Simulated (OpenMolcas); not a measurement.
# Bi³⁺: CASSCF and CASPT2 terms and fine-structure levels

Which level of Bi³⁺ lies lowest, and where do the others fall? The reference wave functions come first, then spin-orbit coupling, then second-order correlation under several settings.

Program: OpenMolcas 26.06. Level of theory: state-averaged CASSCF and CASPT2, spin-orbit coupling by RASSI with atomic mean-field integrals. These are calculated values, not measurements, unless marked.

## Step 1: What is computed

| Quantity | Value |
| --- | --- |
| Species | Bi³⁺ (bismuth, Z = 83, 80 electrons) |
| Basis | ANO-R3 [9s8p6d3f2g1h], 113 functions |
| Scalar Hamiltonian | X2C, finite nucleus |
| Inactive shells | 1s 2s 2p 3s 3p 3d 4s 4p 4d 4f 5s 5p 5d |
| Active space | 2 electrons in 4 orbitals (6s 6p) |
| Some configurations of this space | 6p2, 6s 6p, 6s2 |
| Orbitals | optimised for each spin and parity, averaged over the low roots |

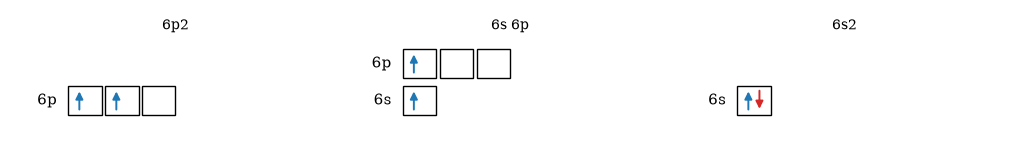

Outer shells as boxes.

Each step is its own input file, run in one work folder so that later steps find the files of earlier ones. Labels, J, g values, rates, χT and fits are worked out afterwards by a script from the matrices that RASSI stores.

## Step 2: Basis and integrals

a.inp reads:

```
&GATEWAY
Coord
1

Bi 0.0 0.0 0.0
Basis=ANO-R3
Group=XYZ
NoMove
AngMom=0.0 0.0 0.0
AMFI
&SEWARD
```

Launch:

```
OMP_NUM_THREADS=1 MOLCAS_MEM=1689 MOLCAS_PROJECT=a pymolcas a.inp > a.log
```

The log of the run:

```text
Basis set label: BI.ANO-R...9S8P6D3F2G1H.

      Electronic valence basis set:
      ------------------
      Associated Effective Charge  83.000000 au
      Associated Actual Charge     83.000000 au
      Nuclear Model: Finite nucleus - Gaussian distribution
        Gaussian exponent, Xi/bohr**(-2):  1.37294E+08

      Shell  nPrim  nBasis  Cartesian Spherical Contaminant
         s      25       9        X
         p      22       8        X
         d      14       6                 X
         f       9       3                 X
         g       5       2                 X
         h       4       1                 X
                  Relativistic X2C integrals
                  Atomic mean-field integrals
```

## Step 3: Reference wave functions, triplets of even parity, 3 roots

a.inp reads:

```
&RASSCF
FileOrb=start.orb
Symmetry=1
Spin=3
nActEl=2 0 0
Inactive=20 19
Ras2=1 3
CIRoot=3 3 1
SDav=3
CIMx=300
Iter=120 100
PrWF=0.3
OrbListing=Nothing
MaxOrb=0
Atom
>>> COPY $Project.JobIph JOB001
```

start.orb holds the contracted functions of the basis, ordered by shell, or the orbitals of the step before.

The log of the run (excerpt; [...] marks lines left out):

```text
[...]
      Number of active orbitals                  4
[...]
      Spin quantum number                      1.0
[...]
      Active orbitals                            1   3
[...]
      Number of CSFs                             3
      Number of root(s) required                 3
[...]
 ###    WARNING: Problems in orbital optimization.                           ###
 ###                                                                         ###
 ###                                                                         ###
[...]
      Convergence after  4 iterations
[...]
      Natural orbitals and occupation numbers for root  1
      sym 1:   0.000000
      sym 2:   1.000000  -0.000000   1.000000
      Natural orbitals and occupation numbers for root  2
      sym 1:   0.000000
      sym 2:   1.000000   1.000000   0.000000
      Natural orbitals and occupation numbers for root  3
      sym 1:   0.000000
      sym 2:   0.000000   1.000000   1.000000
::    RASSCF root number  1 Total energy: -21526.91632766
::    RASSCF root number  2 Total energy: -21526.91632766
::    RASSCF root number  3 Total energy: -21526.91632766
```

The warning on the orbital optimisation comes with active orbitals that are nearly full or empty in all roots, whose rotations are then almost redundant.

## Step 4: CASSCF: singlets of even parity, 7 roots

a.inp reads:

```
&RASSCF
FileOrb=start.orb
Symmetry=1
Spin=1
nActEl=2 0 0
Inactive=20 19
Ras2=1 3
CIRoot=7 7 1
SDav=7
CIMx=300
Iter=120 100
PrWF=0.3
OrbListing=Nothing
MaxOrb=0
Atom
>>> COPY $Project.JobIph JOB002
```

The log of the run (excerpt; [...] marks lines left out):

```text
[...]
      Number of active orbitals                  4
[...]
      Spin quantum number                      0.0
[...]
      Active orbitals                            1   3
[...]
      Number of CSFs                             7
      Number of root(s) required                 7
[...]
      Convergence after 10 iterations
[...]
      Natural orbitals and occupation numbers for root  1
      sym 1:   1.958220
      sym 2:   0.013927   0.013927   0.013927
      Natural orbitals and occupation numbers for root  2
      sym 1:   0.000000
      sym 2:   1.080888   0.911937   0.007175
      Natural orbitals and occupation numbers for root  3
      sym 1:   0.000000
      sym 2:   0.324698   1.333258   0.342044
::    RASSCF root number  1 Total energy: -21527.77550708
::    RASSCF root number  2 Total energy: -21526.86862143
[...]
::    RASSCF root number  4 Total energy: -21526.86862143
::    RASSCF root number  5 Total energy: -21526.86862143
::    RASSCF root number  6 Total energy: -21526.86862143
::    RASSCF root number  7 Total energy: -21526.77692370
```

## Step 5: CASSCF: triplets of odd parity, 3 roots

a.inp reads:

```
&RASSCF
FileOrb=start.orb
Symmetry=2
Spin=3
nActEl=2 0 0
Inactive=20 19
Ras2=1 3
CIRoot=3 3 1
SDav=3
CIMx=300
Iter=120 100
PrWF=0.3
OrbListing=Nothing
MaxOrb=0
Atom
>>> COPY $Project.JobIph JOB003
```

The log of the run (excerpt; [...] marks lines left out):

```text
[...]
      Number of active orbitals                  4
[...]
      Spin quantum number                      1.0
[...]
      Active orbitals                            1   3
[...]
      Number of CSFs                             3
      Number of root(s) required                 3
[...]
      Convergence after  4 iterations
[...]
      Natural orbitals and occupation numbers for root  1
      sym 1:   1.000000
      sym 2:   1.000000   0.000000   0.000000
      Natural orbitals and occupation numbers for root  2
      sym 1:   1.000000
      sym 2:   0.000000   1.000000   0.000000
      Natural orbitals and occupation numbers for root  3
      sym 1:   1.000000
      sym 2:   0.000000   0.000000   1.000000
::    RASSCF root number  1 Total energy: -21527.40685719
::    RASSCF root number  2 Total energy: -21527.40685719
::    RASSCF root number  3 Total energy: -21527.40685719
```

## Step 6: CASSCF: singlets of odd parity, 3 roots

a.inp, as its differences from that of step 5:

```diff
@@ -3,3 +3,3 @@
 Symmetry=2
-Spin=3
+Spin=1
 nActEl=2 0 0
@@ -15,2 +15,2 @@
 Atom
->>> COPY $Project.JobIph JOB003
+>>> COPY $Project.JobIph JOB004
```

The log of the run (excerpt; [...] marks lines left out):

```text
[...]
      Number of active orbitals                  4
[...]
      Spin quantum number                      0.0
[...]
      Active orbitals                            1   3
[...]
      Number of CSFs                             3
      Number of root(s) required                 3
[...]
      Convergence after  7 iterations
[...]
      Natural orbitals and occupation numbers for root  1
      sym 1:   1.000000
      sym 2:   1.000000  -0.000000   0.000000
      Natural orbitals and occupation numbers for root  2
      sym 1:   1.000000
      sym 2:   0.000000   1.000000   0.000000
      Natural orbitals and occupation numbers for root  3
      sym 1:   1.000000
      sym 2:   0.000000   0.000000   1.000000
::    RASSCF root number  1 Total energy: -21527.24753067
::    RASSCF root number  2 Total energy: -21527.24753067
::    RASSCF root number  3 Total energy: -21527.24753067
```

## Step 7: RASSI: spin-orbit coupling between the states

a.inp reads:

```
&RASSI
NrOfJobIphs=4 3 7 3 3
1 2 3
1 2 3 4 5 6 7
1 2 3
1 2 3
IphNames
JOB001
JOB002
JOB003
JOB004
EJob
SpinOrbit
DIPRint=1.0
SOCoupling=1000.0
Subsets=2
MEES
Property=10
'ANGMOM' 1 'ANGMOM' 2 'ANGMOM' 3 'MLTPL  1' 1 'MLTPL  1' 2 'MLTPL  1' 3
'AMFI' 1 'AMFI' 2 'AMFI' 3 'MLTPL  2' 6
SOProperty=3
'ANGMOM' 1 'ANGMOM' 2 'ANGMOM' 3
```

Launch:

```
OMP_NUM_THREADS=1 MOLCAS_MEM=1689 MOLCAS_PROJECT=a pymolcas a.inp > a.log
```

The log of the run:

```text
SPIN-FREE ENERGIES:
  (Shifted by EMIN (a.u.) =     -21527.7755070794)

 SF State       Relative EMIN(au)   Rel lowest level(eV)    D:o, cm**(-1)      L_eff

     4             0.0000000000        0.0000000000              0.0000         0.0
    11             0.3686498851       10.0314744131          80909.2976         1.0
    12             0.3686498851       10.0314744131          80909.2976         1.0
    13             0.3686498851       10.0314744131          80909.2976         1.0
    14             0.5279764113       14.3669700555         115877.4282         1.0
    15             0.5279764113       14.3669700555         115877.4282         1.0
    16             0.5279764113       14.3669700555         115877.4282         1.0
     2             0.8591794156       23.3794629316         188568.0855         1.0
     3             0.8591794156       23.3794629316         188568.0855         1.0
     1             0.8591794156       23.3794629316         188568.0855         1.0
     8             0.9068856477       24.6776156403         199038.3932         2.0
     9             0.9068856477       24.6776156403         199038.3932         2.0
     5             0.9068856477       24.6776156403         199038.3932         2.0
     6             0.9068856477       24.6776156403         199038.3932         2.0
     7             0.9068856477       24.6776156403         199038.3932         2.0
    10             0.9985833782       27.1728380038         219163.7188         0.0
     Dipole printing threshold changed to   1.00000000E+00

++ Dipole transition strengths (spin-free states):
   -----------------------------------------------
     for osc. strength at least  1.00000000E+00

  ( Max oscillator strength is only   0.89248463037440462      )
--
Eigenvalues of complex Hamiltonian:
   -----------------------------------
  (Shifted by EMIN (a.u.) =     -21527.7755070794)

 SO State       Relative EMIN(au)   Rel lowest level(eV)    D:o, cm**(-1)     J-value

     1            -0.0001992946        0.0000000000              0.0000         0.0
     2             0.3044029655        8.2886497491          66852.4687         0.0
     3             0.3282140107        8.9365812984          72078.3891         0.6
     4             0.3282140107        8.9365812984          72078.3891         1.0
     5             0.3282140107        8.9365812984          72078.3891         0.6
     6             0.4007733449       10.9110213669          88003.3222         1.8
     7             0.4007733449       10.9110213669          88003.3222         2.0
     8             0.4007733449       10.9110213669          88003.3222         1.8
     9             0.4007733449       10.9110213669          88003.3222         1.1
    10             0.4007733449       10.9110213669          88003.3222         1.1
    11             0.5362888258       14.5985854599         117745.5324         0.9
    12             0.5362888258       14.5985854599         117745.5324         0.7
    13             0.5362888258       14.5985854599         117745.5324         0.6
    14             0.7663914028       20.8599955583         168247.2107         0.0
    15             0.8285891509       22.5524825055         181898.0385         0.6
    16             0.8285891509       22.5524825055         181898.0385         0.8
    17             0.8285891509       22.5524825055         181898.0385         0.8
    18             0.8540633682       23.2456712726         187488.9830         1.3
    19             0.8540633682       23.2456712726         187488.9830         1.8
    20             0.8540633682       23.2456712726         187488.9830         1.2
    21             0.8540633682       23.2456712726         187488.9830         1.8
    22             0.8540633682       23.2456712726         187488.9830         1.7
    23             0.9425919597       25.6546569688         206918.7630         1.6
    24             0.9425919597       25.6546569688         206918.7630         1.6
    25             0.9425919597       25.6546569688         206918.7630         1.8
    26             0.9425919597       25.6546569688         206918.7630         1.6
    27             0.9425919597       25.6546569688         206918.7630         1.1
    28             1.0303901562       28.0437676061         226188.2398         0.0
Weights of the five most important spin-orbit-free states for each spin-orbit state.

 SO State  Total energy (au)           Spin-free states, spin, and weights
 -------------------------------------------------------------------------------------------------------
    1        -0.000199       4 0.0  0.9997    3 1.0  0.0001    1 1.0  0.0001    2 1.0  0.0001   10 0.0  0.0000
    2         0.304403      12 1.0  0.3333   11 1.0  0.3333   13 1.0  0.3333   15 0.0  0.0000   16 0.0  0.0000
    3         0.328214      13 1.0  0.4731   12 1.0  0.4201   11 1.0  0.0668   14 0.0  0.0343   15 0.0  0.0050
    4         0.328214      11 1.0  0.4788   12 1.0  0.4463   16 0.0  0.0370   13 1.0  0.0350   15 0.0  0.0029
    5         0.328214      13 1.0  0.4520   11 1.0  0.4144   12 1.0  0.0937   15 0.0  0.0321   14 0.0  0.0056
    6         0.400773      13 1.0  0.4802   12 1.0  0.2824   11 1.0  0.2374   15 0.0  0.0000   16 0.0  0.0000
    7         0.400773      13 1.0  0.6289   12 1.0  0.2060   11 1.0  0.1651   16 0.0  0.0000   15 0.0  0.0000
    8         0.400773      13 1.0  0.4688   11 1.0  0.2679   12 1.0  0.2633   15 0.0  0.0000   16 0.0  0.0000
    9         0.400773      11 1.0  0.5021   12 1.0  0.4610   13 1.0  0.0369   15 0.0  0.0000   14 0.0  0.0000
   10         0.400773      11 1.0  0.4942   12 1.0  0.4540   13 1.0  0.0518   14 0.0  0.0000   15 0.0  0.0000
   11         0.536289      16 0.0  0.9600   11 1.0  0.0200   12 1.0  0.0200   15 0.0  0.0001   13 1.0  0.0000
   12         0.536289      15 0.0  0.9599   13 1.0  0.0200   11 1.0  0.0199   12 1.0  0.0001   16 0.0  0.0001
```

These steps took 26 s in all on 1 thread, shared host.

Spin-free terms, from the roots grouped by L:

```
configuration  term   E (eV)
          6s2    1S   0.0000
        6s 6p   3P*  10.0315
        6s 6p   1P*  14.3670
          6p2    3P  23.3795
          6p2    1D  24.6776
          6p2    1S  27.1728
```

Levels with spin-orbit coupling, from the RASSI matrices grouped by J:

```tsv
Configuration	Term	J	E (eV)	g	Leading %	Second
6s2	1S	0	0.0000		100	
6s 6p	3P*	0	8.2886		100	
6s 6p	3P*	1	8.9366	1.481	96	4 1P*
6s 6p	3P*	2	10.9110	1.501	100	
6s 6p	1P*	1	14.5986	1.020	96	4 3P*
6p2	3P	0	20.8600		88	12 1S
6p2	3P	1	22.5525	1.501	100	
6p2	3P	2	23.2457	1.299	60	40 1D
6p2	1D	2	25.6547	1.202	60	40 3P
6p2	1S	0	28.0438		88	12 3P
```

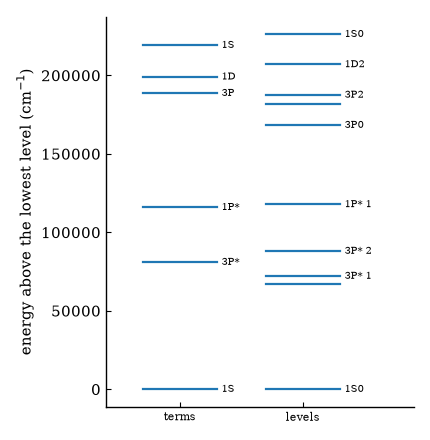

Terms (left) and the levels that spin-orbit coupling splits them into (right).

Orbitals of the lowest block:

```
shell     space  energy (hartree)  mean occupation  ⟨r²⟩ (bohr²)
   1s  inactive        -3346.6912            2.000      0.000333
   2s  inactive         -608.0740            2.000       0.00517
   2p  inactive         -523.0504            6.000       0.00441
   3s  inactive         -150.3717            2.000        0.0335
   3p  inactive         -125.5971            6.000        0.0347
   3d  inactive          -99.3316           10.000        0.0291
   4s  inactive          -36.8684            2.000         0.160
   4p  inactive          -28.5784            6.000         0.182
   4d  inactive          -18.6322           10.000         0.205
   4f  inactive           -7.7456           14.000         0.230
   5s  inactive           -7.8162            2.000         0.794
   5p  inactive           -5.3916            6.000          1.02
   5d  inactive           -2.4443           10.000          1.66
   6s      RAS2                              0.286          4.82
   6p      RAS2                              1.714          7.15
```

The strongest lines between these levels (CASSCF energies, vacuum wavelengths; moments from the reference wave functions; branching within the model space):

```
      upper        lower  type  λ (nm)   A (s-1)  branching %
    6p2 1D2      6s2 1S0    E2   48.33  8.06e+03          0.0
    6p2 3P2      6s2 1S0    E2   53.34  4.13e+03          0.0
    6p2 1S0  6s 6p 3P* 1    E1   64.89  2.94e+08          2.6
    6p2 1D2  6s 6p 3P* 1    E1   74.16  3.93e+08          6.2
    6p2 1D2  6s 6p 3P* 2    E1   84.09  3.13e+09         49.7
6s 6p 1P* 1      6s2 1S0    E1   84.93  8.07e+09        100.0
    6p2 3P2  6s 6p 3P* 1    E1   86.65  2.38e+09         42.0
    6p2 3P1  6s 6p 3P* 0    E1   86.92  3.13e+09         43.3
    6p2 3P1  6s 6p 3P* 1    E1   91.06  1.96e+09         27.1
    6p2 1S0  6s 6p 1P* 1    E1   92.21  1.09e+10         97.4
    6p2 3P2  6s 6p 3P* 2    E1   100.5  2.71e+09         47.8
    6p2 3P0  6s 6p 3P* 1    E1     104  5.56e+09         99.1
    6p2 3P1  6s 6p 3P* 2    E1   106.5  2.12e+09         29.4
    6p2 1D2  6s 6p 1P* 1    E1   112.1  2.78e+09         44.1
6s 6p 3P* 1      6s2 1S0    E1   138.7  6.93e+07        100.0
    6p2 3P2  6s 6p 1P* 1    E1   143.4  5.80e+08         10.2
    6p2 3P1  6s 6p 1P* 1    E1   155.9  1.62e+07          0.2
6s 6p 1P* 1  6s 6p 3P* 0    M1   196.5  9.51e+01          0.0
    6p2 3P0  6s 6p 1P* 1    E1     198  4.91e+07          0.9
    6p2 1S0      6p2 3P1    M1   225.8  5.67e+02          0.0
    6p2 1D2      6p2 3P1    M1   399.7  8.56e+01          0.0
    6p2 1D2      6p2 3P2    M1   514.7  7.18e+01          0.0
```

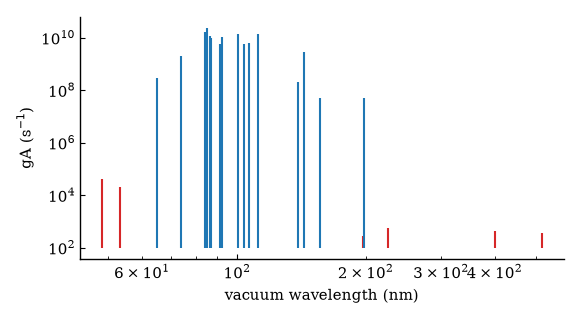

The lines as sticks of height gA, A times the degeneracy of the upper level: electric dipole blue, forbidden lines red.

(Part 1 of 3 ends here.)
